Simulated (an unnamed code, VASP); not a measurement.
# TiSb2 in two plane-wave programs

Wanted: the spread between two codes on one cell, functional and k mesh.

Calculated with the unnamed code; plane waves, with VASP 6.6.1 beside it; single point at PBEsol and zone-centre phonons at LDA.

## 1. The structure

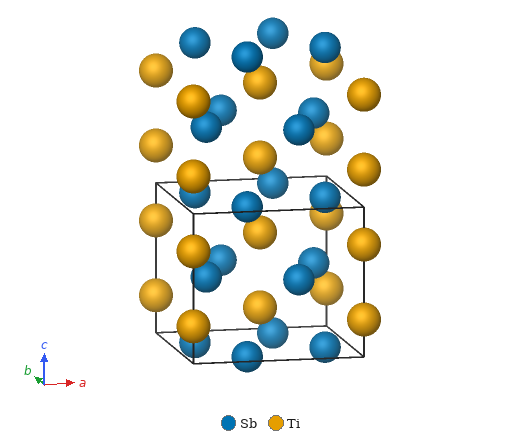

The cell as given, slightly off an axis (antimony blue, titanium orange). 1×1×2 cells are drawn. This picture shows the conventional cell, with its axes. Some periodic images of atoms are drawn too.

## 2. The unnamed code: single point, PBEsol

The unnamed code runs on its default PAW (the set named soft_2) files.

With cell and atoms fixed, the geometry can't cause a difference; cores, projectors, grids and the points listed under the comparison can.

input.yaml

```yaml
crystal:
  lattice:
    - [-3.3264, 3.3264, 2.90355]
    - [3.3264, -3.3264, 2.90355]
    - [3.3264, 3.3264, -2.90355]
  atoms:
    - { symbol: Sb, position: [0.84841, 0.65159, 0.5] }
    - { symbol: Sb, position: [0.34841, 0.84841, 0.19682] }
    - { symbol: Sb, position: [0.15159, 0.34841, 0.5] }
    - { symbol: Sb, position: [0.65159, 0.15159, 0.80318] }
    - { symbol: Ti, position: [0.75, 0.75, 0.0] }
    - { symbol: Ti, position: [0.25, 0.25, 0.0] }
hamiltonian:
  xc: pbesol
  pseudopotentials: { kind: paw }
kpoints:
  mp_grid: { grid: [6, 6, 6] }
scf:
  occupations: { method: gaussian, width: 0.05 }
  n_extra_bands: 5
output:
  forces: true
  stress: true
  eigenvalues: true
```

Command:

```
$ dft run input.yaml --threads 4 --pin off --max-ram 9216MiB --backend cpu --events-out ev --progress --plain --runs-dir out
```

Numbers of over 12 decimals in the logs are rounded to 6 here.

The log of the run:

```text
scf.n_extra_bands = 5 over 42 filled bands (N_el = 84.0): the run solves 47 bands
Engine: dft, aarch64-unknown-linux-gnu
Pseudopotentials: kind: paw
Pseudopotential: Sb, paw, valence charge 15, recommended cutoff 420 eV (normal), Sb.paw
Pseudopotential: Ti, paw, valence charge 12, recommended cutoff 420 eV (normal), Ti.paw
Functional definition: PBEsol
  exchange = pbesol_x
  correlation = pbesol_c
Crystal: 6 atoms, lattice volume = 128.510 Å³
Basis set: ecut = 420 eV, 2513 PW (Γ), exchange–correlation on 80×80×80 points (8 copies of the dense FFT grid, shifted against one another)
Bands: 47, of which v1, the nominal top of the filled ones, is band 42 counted from 1 (41 counted from 0)
Symmetry: 16 space group operations
Space group: I4/mcm (ITA 140), of the structure as read, at distance tolerance 5.0e-5 Å
k-points: 30 of 216
Non-local potential: Sb, projectors of the file, l = 0: 2, l = 1: 2, l = 2: 2, l = 3: 2
Non-local potential: Ti, projectors of the file, l = 0: 3, l = 1: 2, l = 2: 3, l = 3: 1
PAW form: soft (Blöchl's): semilocal exchange-correlation on the pseudo side does not see the compensation charge
PAW frozen core: Sb, regenerated for the run's functional, and the local potential with it (the file was generated under x = pbe(κ = 0.804, μ = 0.219515), c = pbe(β = 0.066725))
PAW frozen core: Ti, regenerated for the run's functional, and the local potential with it (the file was generated under x = pbe(κ = 0.804, μ = 0.219515), c = pbe(β = 0.066725))
PAW one-centre angular grid: Sb, 590 points (default); XC on 64 Gauss nodes
PAW one-centre angular grid: Ti, 590 points (default); XC on 64 Gauss nodes
Initial density: superposition of atomic densities (neutral atoms: chi_scale 0, normalization atom), corrected by the library's trained network
Initial wavefunctions: pseudopotential atomic-orbital guess
Functional: x = pbesol(κ = 0.804, μ = 0.123457), c = pbesol(β = 0.046)
SCF iter   1: F=—  HF=-30582.921345 eV  |F-HF|=—  |Δ(HF+E_count)|=         —  Δρ=5.05e-3  dr2=1.66e-2  ethr=1.77e-3  ⟨swp⟩=6.8  Hψ=6061  notcnv=0
preconditioner: auto → Kerker (q_TF=auto, 2.542 Å⁻¹)  [metal: Δε(μ)=0.017 eV  Ē_g=5.741 eV  σ=0.050 eV  W_gap=0.18  n_scr=34 (ndim 8)  ℏωp=17.3 eV  f_vac=0.000  D(μ)=3.08/eV (n_scr^D=16)]
SCF iter   2: F=—  HF=-30582.918162 eV  |F-HF|=—  |Δ(HF+E_count)|=   3.18e-3  Δρ=2.42e-3  dr2=3.46e-3  ethr=1.98e-5  ⟨swp⟩=3.0  Hψ=3076  notcnv=0  defer=24
SCF iter   3: F=—  HF=-30582.918016 eV  |F-HF|=—  |Δ(HF+E_count)|=   1.47e-4  Δρ=6.40e-4  dr2=3.42e-4  ethr=4.12e-6  ⟨swp⟩=2.9  Hψ=2658  notcnv=0  defer=24
SCF iter   4: F=—  HF=-30582.918007 eV  |F-HF|=—  |Δ(HF+E_count)|=   8.26e-6  Δρ=1.08e-4  dr2=2.38e-5  ethr=4.07e-7  ⟨swp⟩=2.0  Hψ=1682  notcnv=0  defer=24
SCF iter   5: F=—  HF=-30582.918004 eV  |F-HF|=—  |Δ(HF+E_count)|=   3.46e-6  Δρ=3.79e-5  dr2=2.06e-6  ethr=2.84e-8  ⟨swp⟩=2.0  Hψ=1808  notcnv=0  defer=24
SCF iter   6: F=—  HF=-30582.918004 eV  |F-HF|=—  |Δ(HF+E_count)|=   2.86e-7  Δρ=7.23e-6  dr2=1.29e-7  ethr=2.45e-9  ⟨swp⟩=2.0  Hψ=1743  notcnv=0  defer=24
SCF iter   7: F=-30582.918004 eV  HF=-30582.918004 eV  |F-HF|=2.50e-9  |Δ(HF+E_count)|=   2.50e-8  Δρ=1.79e-6  dr2=4.90e-9  ethr=1.19e-10  ⟨swp⟩=7.7  Hψ=5026  notcnv=0
SCF 1 converged in 7 iterations: F = -30582.918004 eV  dr2 = 4.90e-9
  greatest PAW one-centre occupation: 0.999 electrons in one spin orbital (limit 2), on the Ti atom at site 5 (counted from 0), in its partial waves of l = 0
SCF converged after 7 iterations
Free energy (F): -30582.918004 eV
Harris-Foulkes:  -30582.918004 eV  (|F-HF|=2.50e-9)
Internal energy: -30582.914014 eV  (E = F + TS)
E sigma→0 (E₀):  -30582.916009 eV
Entropy (-TS):   -0.003989 eV (-0.665 meV/atom)
Fermi energy:    13.554752 eV
--- Per-component energies (eV) ---
  E_band       = -769.884109
  E_kinetic    = 1382.310156
  E_local      = -7020.717664  (includes V_loc(G=0)·N_el)
  E_nonlocal   = 1481.213612
  E_hartree    = 3175.229632
  E_xc         = -747.705845
  E_vxc        = -635.540049  (∫ρ·V_xc dr)
  E_paw        = -20049.668422  (= ΣΔE_a)
  E_vpaw       = -2327.609490  (= ΣTr[D̂ρ^β])
  E_aug_tail   = 0.000223  (compensation charges beyond the density's cutoff)
  E_ewald      = -8805.181903
  E_core_change = 1.606197  (= ΣΔE_core)
  E_smearing   = -0.003989  (= −TS)
  E_closure    = -0.000000  (closes the sum)
  Σ components = -30582.918004   (vs F -30582.918004, Δ=0.00e0)
--- Forces (eV/Å), atoms counted from 1 ---
  atom   1  Sb     0.11263877    -0.11263877    -0.00000000
  atom   2  Sb    -0.11263877    -0.11263877    -0.00000000
  atom   3  Sb    -0.11263877     0.11263877     0.00000000
  atom   4  Sb     0.11263877     0.11263877     0.00000000
  atom   5  Ti     0.00000000    -0.00000000    -0.00000000
  atom   6  Ti    -0.00000000     0.00000000     0.00000000
  max |Σ_I F_I| component: 4.86e-17 eV/Å
--- Stress (GPa, compression-positive) ---
       -1.375503      -0.000000      -0.000000
       -0.000000      -1.375503       0.000000
       -0.000000       0.000000      -2.829968
  P = ⅓ Tr σ = -1.8603 GPa (-18.603 kbar)
--- Band table (eV; the first three rows and the last of 30) ---
  k-point 0: bands = [... 38 lower, 10.6248, 11.1119, 11.9806, 12.7378, 13.9765, 14.4058, 15.0495, 15.0495, ... 1 higher]
  k-point 1: bands = [... 38 lower, 11.2344, 11.3742, 11.8003, 12.5617, 14.2656, 14.7687, 14.8151, 15.1856, ... 1 higher]
  k-point 2: bands = [... 38 lower, 11.4244, 11.6856, 12.3885, 12.6660, 14.2935, 14.4409, 14.8419, 15.3558, ... 1 higher]
  k-point 29: bands = [... 38 lower, 12.8005, 13.0934, 13.1638, 14.1465, 14.1465, 14.2390, 14.3733, 15.5196, ... 1 higher]
```

The job ended after 5.1 s (4 threads of Arm Neoverse N1, shared host; peak memory 0.54 GiB).

The run ends at a pressure of -1.86 GPa, with forces up to 0.16 eV/Å.

## 3. VASP: single point, PBEsol

The same cell, functional, mesh and smearing now go to VASP, with its own data sets and cutoff.

Lines of VASP's logs that name or quote its potential files are left out.

INCAR

```
SYSTEM = TiSb2
PREC = Accurate
ENCUT = 400
EDIFF = 1E-05
NELM = 100
ISMEAR = 0
SIGMA = 0.05
LREAL = .FALSE.
ALGO = Normal
GGA = PS
NBANDS = 28
LORBIT = 11
LWAVE = .FALSE.
LCHARG = .FALSE.
KPAR = 4
```

POSCAR

```
TiSb2
1.0
   -3.3264000000      3.3264000000      2.9035500000
    3.3264000000     -3.3264000000      2.9035500000
    3.3264000000      3.3264000000     -2.9035500000
Sb Ti
4 2
Direct
    0.8484100000      0.6515900000      0.5000000000
    0.3484100000      0.8484100000      0.1968200000
    0.1515900000      0.3484100000      0.5000000000
    0.6515900000      0.1515900000      0.8031800000
    0.7500000000      0.7500000000      0.0000000000
    0.2500000000      0.2500000000      0.0000000000
```

KPOINTS

```
Automatic mesh
0
Gamma
6 6 6
0 0 0
```

Potentials, in the order of the species: Sb and Ti_sv (PBE family, release 64).

Command:

```
$ mpirun -np 4 vasp_std
```

The log of the run:

```text
[banner, memory and clock lines left out]
running    4 mpi-ranks, on    1 nodes
 distrk:  each k-point on    1 cores,    4 groups
 distr:  one band on    1 cores,    1 groups

 POSCAR found type information on POSCAR SbTi
 POSCAR found :  2 types and       6 ions
|                                                                             |
|               ----> ADVICE to this user running VASP <----                  |
|                                                                             |
|     You enforced a specific xc type in the INCAR file but a different       |
|     [... a line on the potential file left out ...]
|     I HOPE YOU KNOW WHAT YOU ARE DOING!                                     |
|                                                                             |

 LDA part: xc-table for (Slater+PW92), standard interpolation
 POSCAR, INCAR and KPOINTS ok, starting setup
 FFT: planning ... GRIDC
 FFT: planning ... GRID_SOFT
 FFT: planning ... GRID
 WAVECAR not read
 entering main loop
       N       E                     dE             d eps       ncg     rms          rms(c)
DAV:   1     0.383128057759E+03    0.38313E+03   -0.17039E+04  1736   0.126E+03
DAV:   2     0.929053573817E+01   -0.37384E+03   -0.36495E+03  1776   0.382E+02
DAV:   3    -0.360110019342E+02   -0.45302E+02   -0.44575E+02  2808   0.118E+02
DAV:   4    -0.401854274524E+02   -0.41744E+01   -0.41523E+01  2560   0.306E+01
DAV:   5    -0.404695784315E+02   -0.28415E+00   -0.28402E+00  2440   0.661E+00    0.145E+01
DAV:   6    -0.393460328338E+02    0.11235E+01   -0.42515E+01  2440   0.381E+01    0.899E+00
DAV:   7    -0.378362875691E+02    0.15097E+01   -0.15465E+01  2336   0.230E+01    0.498E+00
DAV:   8    -0.376940758346E+02    0.14221E+00   -0.13132E+00  2156   0.798E+00    0.929E-01
DAV:   9    -0.376897702522E+02    0.43056E-02   -0.72879E-02  2528   0.208E+00    0.526E-01
DAV:  10    -0.376896160832E+02    0.15417E-03   -0.10861E-02  2672   0.848E-01    0.126E-01
DAV:  11    -0.376894555475E+02    0.16054E-03   -0.22676E-03  2292   0.341E-01    0.598E-02
DAV:  12    -0.376894307251E+02    0.24822E-04   -0.27977E-04  2356   0.996E-02    0.978E-03
DAV:  13    -0.376894287451E+02    0.19800E-05   -0.19282E-05  1460   0.330E-02
   1 F= -.37689429E+02 E0= -.37687450E+02  d E =-.395685E-02
```

From OUTCAR (step 3):

```text
ion  position               nearest neighbor table
   1  0.848  0.652  0.500-   3 2.85   6 2.92   5 2.92   5 2.92   6 2.92   3 3.44   3 3.44   4 3.54
                             2 3.54   4 3.54   2 3.54   2 3.57   4 3.57   2 3.57   4 3.57
   2  0.348  0.848  0.197-   4 2.85   5 2.92   6 2.92   6 2.92   5 2.92   4 3.44   4 3.44   3 3.54
                             1 3.54   1 3.54   3 3.54   3 3.57   1 3.57   1 3.57   3 3.57
   3  0.152  0.348  0.500-   1 2.85   5 2.92   6 2.92   6 2.92   5 2.92   1 3.44   1 3.44   4 3.54
                             2 3.54   4 3.54   2 3.54   4 3.57   2 3.57   4 3.57   2 3.57
   4  0.652  0.152  0.803-   2 2.85   6 2.92   5 2.92   5 2.92   6 2.92   2 3.44   2 3.44   3 3.54
                             1 3.54   1 3.54   3 3.54   1 3.57   3 3.57   1 3.57   3 3.57
   5  0.750  0.750  0.000-   6 2.90   6 2.90   2 2.92   4 2.92   3 2.92   1 2.92   3 2.92   1 2.92
                             2 2.92   4 2.92
   6  0.250  0.250  0.000-   5 2.90   5 2.90   2 2.92   4 2.92   3 2.92   3 2.92   1 2.92   1 2.92
                             4 2.92   2 2.92

  LATTYP: Found a body centered tetragonal cell.
 ALAT       =     6.6528000000
 C/A-ratio  =     0.8728805916

 Subroutine GETGRP returns: Found 16 space group operations
 (whereof  8 operations were pure point group operations)

The static configuration has the point symmetry C_4h.
 The point group associated with its full space group is D_4h.

 Found     30 irreducible k-points:

   k-points           NKPTS =     30   k-points in BZ     NKDIM =     30   number of bands    NBANDS=     28

   dimension x,y,z NGX =    36 NGY =   36 NGZ =   36
   dimension x,y,z NGXF=    72 NGYF=   72 NGZF=   72

   ENCUT  =  400.0 eV  29.40 Ry    5.42 a.u.   9.02  9.02  9.02*2*pi/ulx,y,z

   NELECT =      44.0000    total number of electrons

 k-points in reciprocal lattice and weights: Automatic mesh
   0.00000000  0.00000000  0.00000000       0.005
   0.16666667  0.00000000 -0.00000000       0.037
   0.33333333  0.00000000 -0.00000000       0.037
   0.50000000  0.00000000 -0.00000000       0.019
   0.16666667  0.16666667 -0.00000000       0.037
   0.33333333  0.16666667 -0.00000000       0.074
   0.50000000  0.16666667 -0.00000000       0.074
  -0.33333333  0.16666667  0.00000000       0.074
  -0.16666667  0.16666667  0.00000000       0.019
[...]
-0.33333333 -0.33333333  0.33333333       0.009
   0.50000000  0.50000000  0.50000000       0.005

 average (electrostatic) potential at core
       1 -82.8413       2 -82.8413       3 -82.8413       4 -82.8413       5 -71.1363
       6 -71.1363

 E-fermi :   9.5880

 k-point     1 :       0.0000    0.0000    0.0000
  band No.  band energies     occupation
    ...
     18       6.6513      2.00000
     19       6.6513      2.00000
     20       7.1483      2.00000
     21       8.0151      2.00000
     22       8.7729      2.00000
     23      10.0166      0.00000
     24      10.4344      0.00000
     25      11.0862      0.00000
     26      11.0862      0.00000
     27      11.3739      0.00000
    ...

 k-point     2 :       0.1667    0.0000   -0.0000
  band No.  band energies     occupation
    ...
     18       6.8183      2.00000
     19       7.2047      2.00000
     20       7.5576      2.00000
     21       7.9612      2.00000
     22       8.7928      2.00000
     23      10.3706      0.00000
     24      10.4213      0.00000
     25      10.8867      0.00000
     26      10.9400      0.00000
     27      11.4619      0.00000
    ...

 k-point     3 :       0.3333    0.0000   -0.0000
  band No.  band energies     occupation
    ...
     18       7.5282      2.00000
     19       7.9489      2.00000
     20       8.1298      2.00000
     21       8.8229      2.00000
     22       8.9088      2.00000
     23      10.1318      0.00000
     24      10.4314      0.00000
     25      10.6077      0.00000
     26      10.6812      0.00000
     27      11.5207      0.00000
    ...

  Total       -1.0823295     -1.0823295     -2.3498505      0.0000000      0.0000000      0.0000000
  in kB      -13.4937249    -13.4937249    -29.2962862      0.0000000      0.0000000      0.0000000
  external PRESSURE =     -18.7612454 kB  Pullay stress =       0.0000000 kB

  energy-cutoff  :      400.00
  volume of cell :      128.51
      direct lattice vectors                 reciprocal lattice vectors
    -3.326400000  3.326400000  2.903550000     0.000000000  0.150312650  0.172202993
     3.326400000 -3.326400000  2.903550000     0.150312650  0.000000000  0.172202993
     3.326400000  3.326400000 -2.903550000     0.150312650  0.150312650  0.000000000

 POSITION                                       TOTAL-FORCE (eV/Angst)
 -----------------------------------------------------------------------------------
      1.00850      2.31790      2.90355         0.127650     -0.127650      0.000000
      2.31790     -1.00850      2.90355        -0.127650     -0.127650      0.000000
      2.31790      1.00850      0.00000        -0.127650      0.127650      0.000000
      1.00850      4.33490      0.00000         0.127650      0.127650     -0.000000
      0.00000      0.00000      4.35533        -0.000000      0.000000      0.000000
      0.00000      0.00000      1.45178        -0.000000      0.000000      0.000000
 -----------------------------------------------------------------------------------
    total drift:                                0.000000     -0.000000      0.000000

  FREE ENERGIE OF THE ION-ELECTRON SYSTEM (eV)
  ---------------------------------------------------
  free  energy   TOTEN  =       -37.6894287451 eV

  energy  without entropy=      -37.6854718944  energy(sigma->0) =      -37.68745032

 total charge
# of ion       s       p       d       tot
------------------------------------------
    1        1.155   1.254   0.047   2.456
    2        1.155   1.254   0.047   2.456
    3        1.155   1.254   0.047   2.456
    4        1.155   1.254   0.047   2.456
    5        2.156   6.100   1.999  10.255
    6        2.156   6.100   1.999  10.255
--------------------------------------------------
tot          8.932  17.215   4.186  30.333

[... 3 further parts left out ...]
```

The run ends at a pressure of -1.88 GPa, with forces up to 0.18 eV/Å.

## 4. Differences

Known differences besides the PAW data sets themselves: the data sets hold 84 valence electrons in the unnamed code (default PAW (the set named soft_2) files) and 44 in VASP; the cutoff is 420 eV in the unnamed code and 400 eV in VASP; the unnamed code makes its cores anew for this functional, VASP keeps those of its PBE data sets; VASP leaves aspherical gradient terms in its spheres out (LASPH is not set), the unnamed code keeps them. Total energies have different zeros and are not compared.

The two programs side by side:

```csv
quantity,unnamed code,VASP,difference
pressure (GPa),-1.86,-1.88,+0.02
```

Forces (eV/Å; atoms numbered as in POSCAR):

```csv
atom,"unnamed code x, y, z","VASP x, y, z"
Sb1,"0.113, -0.113, 0.000","0.128, -0.128, 0.000"
Sb2,"-0.113, -0.113, 0.000","-0.128, -0.128, 0.000"
Sb3,"-0.113, 0.113, 0.000","-0.128, 0.128, 0.000"
Sb4,"0.113, 0.113, 0.000","0.128, 0.128, 0.000"
Ti5,"0.000, 0.000, 0.000","0.000, 0.000, 0.000"
Ti6,"0.000, 0.000, 0.000","0.000, 0.000, 0.000"
```

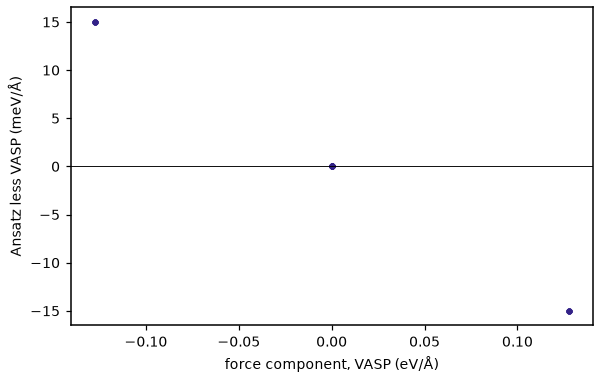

Difference of the force components against their size.

The forces differ by 10 meV/Å r.m.s., which is 11.8 % of the r.m.s. force of 0.09 eV/Å (both taken over all components). The unnamed code's pressure holds a Pulay correction of 0.04 GPa; VASP's holds none.

(Continued in part 2 of 2.)

[Lines on the potential files, build, host, timing and source positions are cut from VASP's logs without a mark.]

[Logs are printed without paths, hosts, clocks, repeated set-up lines and the standing remarks that a program may print on its own settings, such as how far it seeks lower states.]

[Hosts, paths, dates, database ids (printed as entryN), source tags and the programs' standing remarks are cut or masked in the printed files.]
